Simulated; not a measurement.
## Moving the knobs of a GW run on SnO2 (Pnnm)

A base run on SnO2 (Pnnm), then changed inputs.

Calculated with an electronic-structure code; G0W0 on LDA, plane waves, PAW; PAW set soft_1.

## (1) Starting point

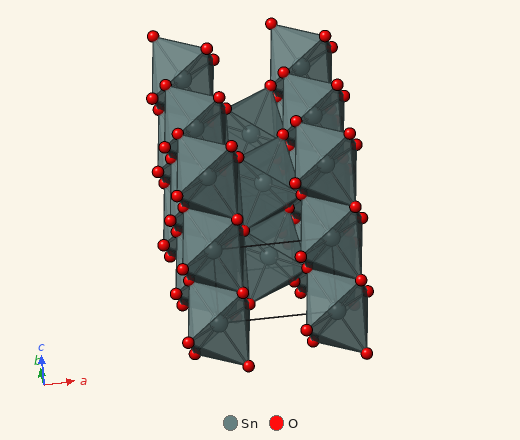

Start, viewed slightly off an axis; tin teal, oxygen red. 1×2×2 cells are drawn. Some periodic images of atoms are drawn too.

The cell and positions are those that the Materials Project relaxed with its own functionals (PBE, PBE+U or r2SCAN), kept fixed. This is not the form that SnO2 usually takes at ambient conditions.

## (2) The base run: 4×4×4 mesh, 171 empty bands, screening to 100 eV, PAW set soft_1 files

Now the one-shot GW correction: screening in the RPA, then the self-energy of the levels asked for. This step takes PAW set soft_1 files.

input.yaml reads:

```yaml
crystal:
  lattice:
    - [4.788004, 0.0, 0.0]
    - [0.0, 4.866582, 0.0]
    - [0.0, 0.0, 3.240898]
  atoms:
    - { symbol: Sn, position: [0.5, 0.5, 0.5] }
    - { symbol: Sn, position: [0.0, 0.0, 0.0] }
    - { symbol: O, position: [0.291855, 0.321042, 0.0] }
    - { symbol: O, position: [0.791855, 0.178958, 0.5] }
    - { symbol: O, position: [0.208145, 0.821042, 0.5] }
    - { symbol: O, position: [0.708145, 0.678958, 0.0] }
kpoints:
  mp_grid: { grid: [4, 4, 4] }
hamiltonian:
  xc: lda
  pseudopotentials: { kind: paw, paw: { folder: soft_1 }, xc_functional: pbe }
scf:
  occupations: { method: fixed }
gw:
  n_empty_bands: 171
  ecut_chi: 100
  qp_bands: [v2, c2]
  qp_kpoints: band_edges
  screening: { model: contour_deformation }
```

Run with:

```
$ dft run input.yaml --threads 2 --pin off --max-ram 92160MiB --backend cuda --events-out ev --progress --plain --runs-dir out --devices 1 --max-vram 13GiB
```

Numbers of over 12 decimals in the logs are rounded to 6 here.

Output:

```text
GPUs: using 1 of 1 available (devices: 1).
Engine: dft, x86_64-unknown-linux-gnu
Pseudopotentials: kind: paw
Pseudopotential: Sn, paw, valence charge 14, recommended cutoff 420 eV (normal), soft_1/Sn.paw
Pseudopotential: O, paw, valence charge 6, recommended cutoff 420 eV (normal), soft_1/O.paw
Functional definition: SPW92
  exchange = slater_x
  correlation = pw_c
device memory: the entry about to start is reckoned to put 1.0 GiB on a device that reports 48.4 GiB free (of which the cap on the GPU budget leaves the run 13.0 GiB)
GPU FFT provider: cuFFT
GPU libraries: cuBLAS 13.8.2, cuFFT 12.4.0, cuSOLVER 12.3.4
Crystal: 6 atoms, lattice volume = 75.517 Å³
Basis set: ecut = 420 eV, 1479 PW (Γ)
Bands: 32, of which v1, the nominal top of the filled ones, is band 26 counted from 1 (25 counted from 0)
Symmetry: 8 space group operations
Space group: Pnnm (ITA 58), of the structure as read, at distance tolerance 4.2e-5 Å
k-points: 27 of 64
Non-local potential: Sn, projectors of the file, l = 0: 2, l = 1: 2, l = 2: 2, l = 3: 1
Non-local potential: O, projectors of the file, l = 0: 2, l = 1: 2, l = 2: 1
PAW form: soft (Blöchl's): semilocal exchange-correlation on the pseudo side does not see the compensation charge
PAW frozen core: Sn, regenerated for the run's functional, and the local potential with it (the file was generated under x = pbe(κ = 0.804, μ = 0.219515), c = pbe(β = 0.066725))
PAW frozen core: O, regenerated for the run's functional, and the local potential with it (the file was generated under x = pbe(κ = 0.804, μ = 0.219515), c = pbe(β = 0.066725))
PAW one-centre angular grid: Sn, 590 points (default); XC on 64 Gauss nodes
PAW one-centre angular grid: O, 110 points (default); XC on 64 Gauss nodes
Initial density: superposition of atomic densities (chi_scale 0.1, normalization cell, long waves kept (reshape's long-wave potential 0.00 eV rms))
Initial wavefunctions: pseudopotential atomic-orbital guess
GPU buffer pool allocated for 31104 grid points (all kernels)
GPU transforms: local potential and band sums: pruned to the plane-wave sphere, on 36×36×24
Functional: x = slater, c = lda
SCF iter   1: F=—  HF=-13980.935276 eV  |F-HF|=—  |Δ(HF+E_count)|=         —  Δρ=6.33e-2  dr2=2.15e0  ethr=3.10e-3  ⟨swp⟩=4.0  Hψ=3345  notcnv=0  defer=106
preconditioner: auto → Resta (q_TF=auto, 2.564 Å⁻¹)  ε∞=3.5  [insulator: Δε(μ)=1.030 eV  Ē_g=19.400 eV  n_scr=18 (ndim 8)  ℏωp=30.8 eV  f_vac=0.000  ε∞_Penn≈3.5]
SCF iter   2: F=—  HF=-13980.461484 eV  |F-HF|=—  |Δ(HF+E_count)|=   4.74e-1  Δρ=3.27e-2  dr2=4.12e-1  ethr=3.10e-3  ⟨swp⟩=2.9  Hψ=1794  notcnv=0  defer=108
SCF iter   3: F=—  HF=-13980.362559 eV  |F-HF|=—  |Δ(HF+E_count)|=   9.89e-2  Δρ=9.58e-3  dr2=6.90e-2  ethr=7.93e-4  ⟨swp⟩=3.0  Hψ=1539  notcnv=0  defer=108
[...]
gw.qp_kpoints: band_edges: 15 of 27 stored k-points solved, in 1 pass; an edge of the gap read off the rows below is read off those points alone
    valence top: of the k-points left out ik 19 came nearest to being solved in a further pass, in band 26 (counted from 1, as in the quasiparticle table): it holds the edge there only if its correction is more favourable than any solved in that band by at least 0.527 eV; those differ by 0.199 eV
    conduction bottom: of the k-points left out ik 21 came nearest to being solved in a further pass, in band 27 (counted from 1, as in the quasiparticle table): it holds the edge there only if its correction is more favourable than any solved in that band by at least 3.273 eV; those differ by 0.746 eV
  `?` marks the rows in doubt; gw_qp.tsv's column doubts and the gw_qp event give each row's grounds
    ik  band        ε_KS         Σx   Σc(E_QP)       V_xc       Z   E_QP_lin       E_QP  E_QP is
     0    25      7.6681   -26.1364     5.0264   -20.7783  0.7206     7.3320     7.3364  root
     0    26      8.2872   -26.1140     4.8616   -20.9164  0.7285     7.9469     7.9511  root
     0    27      8.9715   -15.6815    -2.5934   -19.1286  0.7927     9.8469     9.8252  root
     0    28     13.8104   -12.5264    -4.7603   -18.6382  0.7572    15.2241    15.1619  root ?
     1    25      7.6305   -26.3476     5.1648   -20.8098  0.7187     7.2514     7.2575  root
     1    26      7.9049   -26.3026     5.4980   -20.3511  0.7152     7.4409     7.4515  root
     1    27     11.4987   -16.0972    -3.4155   -20.7382  0.7761    12.7915    12.7243  root
     1    28     14.4857   -14.2216    -4.9025   -20.7562  0.7509    16.1507    16.1178  root ?
     2    25      7.2453   -26.0477     5.5976   -19.9593  0.7054     6.7336     6.7545  root
     2    26      7.2453   -26.0477     5.5976   -19.9593  0.7054     6.7336     6.7545  root
     2    27     13.7399   -14.9277    -4.5521   -21.0754  0.7586    15.3782    15.3355  root ?
     2    28     13.7399   -14.9277    -4.5521   -21.0754  0.7586    15.3782    15.3355  root ?
[...]
3    28     13.4004   -13.4795    -4.4648   -19.2661  0.7663    14.7975    14.7223  root ?
[...]
4    27     11.9534   -15.6246    -3.7094   -20.6052  0.7729    13.2952    13.2247  root ?
     4    28     14.2147   -14.6628    -4.7756   -21.0349  0.7454    15.8396    15.8112  root ?
[...]
8    27     13.9390   -14.9890    -4.5882   -21.1768  0.7557    15.5788    15.5387  root ?
[...]
22    25      7.7365   -26.3913     5.4134   -20.5464  0.7155     7.2947     7.3049  root
    22    26      7.7365   -26.3913     5.4134   -20.5464  0.7155     7.2947     7.3049  root
    22    27     12.9243   -14.8364    -4.2577   -20.4791  0.7862    14.4317    14.3093  root ?
    22    28     12.9243   -14.8364    -4.2577   -20.4791  0.7862    14.4317    14.3093  root ?
    26    25      7.6338   -26.4217     5.6113   -20.3357  0.7126     7.1478     7.1591  root
    26    26      7.6338   -26.4217     5.6113   -20.3357  0.7126     7.1478     7.1591  root
    26    27     12.5276   -13.6050    -4.2134   -19.1494  0.7845    13.9435    13.8585  root ?
    26    28     12.5276   -13.6050    -4.2134   -19.1494  0.7845    13.9435    13.8585  root ?
[key lines of the parts left out:]
SCF converged after 7 iterations
Free energy (F): -13980.346462 eV
Fermi energy:    8.287181 eV
```

Wall time 21 s (1 × NVIDIA H100 80GB HBM3 (shared by 6 runs) with 2 threads of AMD EPYC 7R13 (Zen 3), shared host); peak memory 1.3 GiB.

Numbers from this step:

```yaml
bands_summed: 197
rpa_eps_infinity_on_this_mesh_eigenvalues: 5.444, 5.903, 5.936
plane_waves_in_the_screening_matrix: 177
q_points_in_the_mesh: 64
g0w0_gap_on_the_mesh: 1.874 eV
k_of_the_valence_top: 0, 0, 0
k_of_the_conduction_bottom: 0, 0, 0
starting_gap_on_the_mesh: 0.6843 eV
z_at_the_valence_top: 0.7285
z_at_the_conduction_bottom: 0.7927
least_direct_g0w0_gap_on_the_computed_points: 1.874 eV
```

The gap on the mesh goes from 0.68 eV to 1.87 eV, a correction of +1.19 eV. Between the two edge states, bare exchange in place of the xc potential would open the gap by 8.64 eV, and correlation takes back 7.46 eV.

## (3) Variant: potentials

Other atomic data (norm-conserving) test the pseudisation: the cutoff goes from 420 to 1142.88 eV, with the same valence electrons.

This step: G0W0 on LDA, plane waves, norm-conserving pseudopotentials.

input.yaml, as its differences from that of step 2:

```diff
@@ -16,3 +16,3 @@
   xc: lda
-  pseudopotentials: { kind: paw, paw: { folder: soft_1 }, xc_functional: pbe }
+  pseudopotentials: { kind: nc }
 scf:
```

Output:

```text
GPUs: using 1 of 1 available (devices: 1).
[...]
GPU FFT provider: cuFFT
GPU libraries: cuBLAS 13.8.2, cuFFT 12.4.0, cuSOLVER 12.3.4
Crystal: 6 atoms, lattice volume = 75.517 Å³
Basis set: ecut = 1142.878222 eV, 6573 PW (Γ)
Bands: 32, of which v1, the nominal top of the filled ones, is band 26 counted from 1 (25 counted from 0)
[... 1 set-up line as in the run before ...]
[...]
k-points: 27 of 64
[...]
GPU buffer pool allocated for 104976 grid points (all kernels)
[...]
SCF iter   1: F=—  HF=-6075.583463 eV  |F-HF|=—  |Δ(HF+E_count)|=         —  Δρ=7.69e-2  dr2=2.84e0  ethr=3.10e-3  ⟨swp⟩=5.2  Hψ=3291  notcnv=0  defer=108
[...]
SCF iter   7: F=-6074.613883 eV  HF=-6074.613883 eV  |F-HF|=1.30e-9  |Δ(HF+E_count)|=   5.48e-8  Δρ=7.07e-6  dr2=3.08e-8  ethr=1.92e-10  ⟨swp⟩=10.8  Hψ=3730  notcnv=0
SCF 1 converged in 7 iterations: F = -6074.613883 eV  dr2 = 3.08e-8
[...]
3    25      7.9258   -26.3178     5.0747   -20.8920  0.7175     7.5692     7.5748  root
     3    26      8.2050   -26.2940     5.3439   -20.5153  0.7155     7.7607     7.7703  root
     3    27     10.5202   -16.3703    -2.7278   -20.1435  0.7814    11.6123    11.5657  root
     3    28     13.5839   -13.5522    -4.4264   -19.3499  0.7639    15.0361    14.9551  root ?
[...]
22    25      7.9605   -26.4632     5.4318   -20.5900  0.7125     7.5069     7.5191  root
    22    26      7.9605   -26.4632     5.4318   -20.5900  0.7125     7.5069     7.5191  root
    22    27     13.1075   -14.9155    -4.2005   -20.5578  0.7877    14.6758    14.5493  root ?
    22    28     13.1075   -14.9155    -4.2005   -20.5578  0.7877    14.6758    14.5493  root ?
    26    25      7.8621   -26.4977     5.6268   -20.3861  0.7098     7.3645     7.3773  root
    26    26      7.8621   -26.4977     5.6268   -20.3861  0.7098     7.3645     7.3773  root
    26    27     12.7174   -13.7069    -4.1598   -19.2527  0.7824    14.1939    14.1034  root ?
    26    28     12.7174   -13.7069    -4.1598   -19.2527  0.7824    14.1939    14.1034  root ?
[key lines of the parts left out:]
SCF converged after 7 iterations
Free energy (F): -6074.613883 eV
Fermi energy:    8.502752 eV
```

Wall time 37 s (1 × NVIDIA H100 80GB HBM3 (shared by 6 runs) with 2 threads); peak memory 1.8 GiB.

The G0W0 gap on the mesh is 1.907 eV.

Against the base:

```csv
setting,base,variant
files,PAW set soft_1,norm-conserving
```

```csv
quantity,variant,base
starting gap on the mesh,0.670,0.684
G0W0 gap on the mesh,1.907,1.874
least direct G0W0 gap on the computed points,1.907,1.874
Z at the valence top,0.726,0.728
Z at the conduction bottom,0.791,0.793
```

## (4) Variant: potentials

This step: G0W0 on LDA, plane waves, PAW.

input.yaml, as its differences from that of step 3:

```diff
@@ -16,3 +16,3 @@
   xc: lda
-  pseudopotentials: { kind: nc }
+  pseudopotentials: { kind: paw, source: dft }
 scf:
```

Output:

```text
GPUs: using 1 of 1 available (devices: 1).
[...]
GPU FFT provider: cuFFT
GPU libraries: cuBLAS 13.8.2, cuFFT 12.4.0, cuSOLVER 12.3.4
Crystal: 6 atoms, lattice volume = 75.517 Å³
Basis set: ecut = 930 eV, 4843 PW (Γ)
Bands: 41, of which v1, the nominal top of the filled ones, is band 34 counted from 1 (33 counted from 0)
[... 1 set-up line as in the run before ...]
[...]
k-points: 27 of 64
[...]
GPU buffer pool allocated for 129600 grid points (all kernels)
[...]
SCF iter   1: F=—  HF=-21382.960248 eV  |F-HF|=—  |Δ(HF+E_count)|=         —  Δρ=7.22e-2  dr2=2.30e0  ethr=3.10e-3  ⟨swp⟩=4.1  Hψ=3774  notcnv=0  defer=135
[...]
SCF iter   8: F=-21382.145459 eV  HF=-21382.145459 eV  |F-HF|=5.09e-11  |Δ(HF+E_count)|=   6.01e-8  Δρ=2.86e-6  dr2=5.34e-9  ethr=1.47e-10  ⟨swp⟩=8.9  Hψ=3752  notcnv=0
SCF 1 converged in 8 iterations: F = -21382.145459 eV  dr2 = 5.34e-9
[...]
3    36     14.8899   -13.4712    -4.4630   -19.2623  0.7649    16.2910    16.2179  root ?
[...]
4    36     15.7065   -14.6670    -4.7723   -21.0466  0.7441    17.3345    17.3138  root ?
[...]
8    35     15.4289   -14.9943    -4.5882   -21.1878  0.7517    17.0664    17.0341  root ?
     8    36     15.4289   -14.9943    -4.5882   -21.1878  0.7517    17.0664    17.0341  root ?
[...]
22    33      9.2260   -26.3898     5.4072   -20.5443  0.7154     8.7767     8.7875  root
    22    34      9.2260   -26.3898     5.4072   -20.5443  0.7154     8.7767     8.7875  root
    22    35     14.4144   -14.8377    -4.2578   -20.4863  0.7890    15.9334    15.8052  root ?
    22    36     14.4144   -14.8377    -4.2578   -20.4863  0.7890    15.9334    15.8052  root ?
    26    33      9.1228   -26.4207     5.6050   -20.3329  0.7125     8.6284     8.6401  root
    26    34      9.1228   -26.4207     5.6050   -20.3329  0.7125     8.6284     8.6401  root
    26    35     14.0124   -13.6047    -4.2106   -19.1533  0.7843    15.4330    15.3503  root ?
    26    36     14.0124   -13.6047    -4.2106   -19.1533  0.7843    15.4330    15.3503  root ?
[key lines of the parts left out:]
SCF converged after 8 iterations
Free energy (F): -21382.145459 eV
Fermi energy:    9.777540 eV
```

The job ended after 36 s (1 × NVIDIA H100 80GB HBM3 (shared by 6 runs) with 2 threads; peak memory 1.7 GiB; 52 s of CPU time).

The G0W0 gap on the mesh is 1.887 eV.

Against the base:

```csv
setting,base,variant
files,PAW set soft_1,hard PAW
```

```csv
quantity,variant,base
starting gap on the mesh,0.685,0.684
G0W0 gap on the mesh,1.887,1.874
least direct G0W0 gap on the computed points,1.887,1.874
Z at the valence top,0.728,0.728
Z at the conduction bottom,0.792,0.793
```

## (5) Variant: frequency model

A plasmon pole stands in for the full frequency dependence of the screening; this run shows what that costs in accuracy.

This step: G0W0 on LDA, plane waves, PAW; PAW set soft_1.

input.yaml, as its differences from that of step 4:

```diff
@@ -16,3 +16,3 @@
   xc: lda
-  pseudopotentials: { kind: paw, source: dft }
+  pseudopotentials: { kind: paw, paw: { folder: soft_1 }, xc_functional: pbe }
 scf:
@@ -24,2 +24,2 @@
   qp_kpoints: band_edges
-  screening: { model: contour_deformation }
+  screening: { model: godby_needs }
```

Output:

```text
GPUs: using 1 of 1 available (devices: 1).
[...]
GPU FFT provider: cuFFT
GPU libraries: cuBLAS 13.8.2, cuFFT 12.4.0, cuSOLVER 12.3.4
Crystal: 6 atoms, lattice volume = 75.517 Å³
Basis set: ecut = 420 eV, 1479 PW (Γ)
Bands: 32, of which v1, the nominal top of the filled ones, is band 26 counted from 1 (25 counted from 0)
[... 1 set-up line as in the run before ...]
[...]
k-points: 27 of 64
[...]
GPU buffer pool allocated for 31104 grid points (all kernels)
[...]
SCF iter   1: F=—  HF=-13980.935276 eV  |F-HF|=—  |Δ(HF+E_count)|=         —  Δρ=6.33e-2  dr2=2.15e0  ethr=3.10e-3  ⟨swp⟩=4.0  Hψ=3345  notcnv=0  defer=106
[...]
SCF iter   7: F=-13980.346462 eV  HF=-13980.346462 eV  |F-HF|=2.17e-8  |Δ(HF+E_count)|=   4.49e-7  Δρ=9.16e-6  dr2=7.11e-8  ethr=1.92e-10  ⟨swp⟩=8.4  Hψ=3978  notcnv=0
SCF 1 converged in 7 iterations: F = -13980.346462 eV  dr2 = 7.11e-8
[...]
0    25      7.6681   -26.1364     5.0336   -20.7783  0.7769     7.3428     7.3435  root
     0    26      8.2872   -26.1140     4.8843   -20.9164  0.7814     7.9732     7.9738  root
     0    27      8.9715   -15.6815    -2.4950   -19.1286  0.8273     9.9254     9.9236  root
     0    28     13.8104   -12.5264    -4.5240   -18.6382  0.8269    15.4181    15.3982  root
     1    25      7.6305   -26.3476     5.1660   -20.8098  0.7771     7.2578     7.2587  root
     1    26      7.9049   -26.3026     5.4854   -20.3511  0.7759     7.4373     7.4388  root
     1    27     11.4987   -16.0972    -3.2424   -20.7382  0.8150    12.9033    12.8973  root
     1    28     14.4857   -14.2216    -4.6713   -20.7562  0.8071    16.3624    16.3490  root
[...]
26    25      7.6338   -26.4217     5.5935   -20.3357  0.7740     7.1394     7.1413  root
    26    26      7.6338   -26.4217     5.5935   -20.3357  0.7740     7.1394     7.1413  root
    26    27     12.5276   -13.6050    -4.0312   -19.1494  0.8254    14.0486    14.0407  root
    26    28     12.5276   -13.6050    -4.0312   -19.1494  0.8254    14.0486    14.0407  root
[key lines of the parts left out:]
SCF converged after 7 iterations
Free energy (F): -13980.346462 eV
Fermi energy:    8.287181 eV
```

Wall time 26 s (1 × NVIDIA H100 80GB HBM3 (shared by 6 runs) with 2 threads); peak memory 1.3 GiB.

The G0W0 gap on the mesh is 1.950 eV.

Against the base:

```csv
setting,base,variant
frequency model,contour deformation,plasmon pole
```

```csv
quantity,variant,base
starting gap on the mesh,0.684,0.684
G0W0 gap on the mesh,1.950,1.874
least direct G0W0 gap on the computed points,1.950,1.874
Z at the valence top,0.781,0.728
Z at the conduction bottom,0.827,0.793
```

## (6) Results

- base: 1.87 eV, 21 s
- potentials: 1.91 eV, 37 s
- potentials: 1.89 eV, 36 s
- frequency model: 1.95 eV, 26 s

Potentials: the gap moves by +0.03 eV (the plane-wave cutoff goes from 420 to 1142.88 eV). Potentials: the gap moves by +0.01 eV (the plane-wave cutoff goes from 420 to 930 eV). Frequency model: the gap moves by +0.08 eV. All runs here use a coarse mesh and modest cutoffs; they test settings and are not final values. The 4×4×4 mesh is coarse for this cell (its supercell is 13 Å along the shortest edge). The RPA ε∞ on it, from the LDA start, is 5.44, 5.90 and 5.94; such meshes misread the long-range screening, most where the gap is narrow. The many-body steps are scalar-relativistic: spin-orbit coupling is not in them.

[Paths, hosts, dates, memory and timing lines, banners, echoed tables and standing remarks are left out of the program output.]

[Logs are printed without paths, hosts, clocks, repeated set-up lines and the standing remarks that a program may print on its own settings, such as how far it seeks lower states.]

[Runs of the session that timed out or met a known fault of the program may be left out.]

[Cells called generated may have been cut or substituted from an entry of the Crystallography Open Database or the Materials Project.]

[Hosts, paths, dates, database ids (printed as entryN), source tags and the programs' standing remarks are cut or masked in the printed files.]
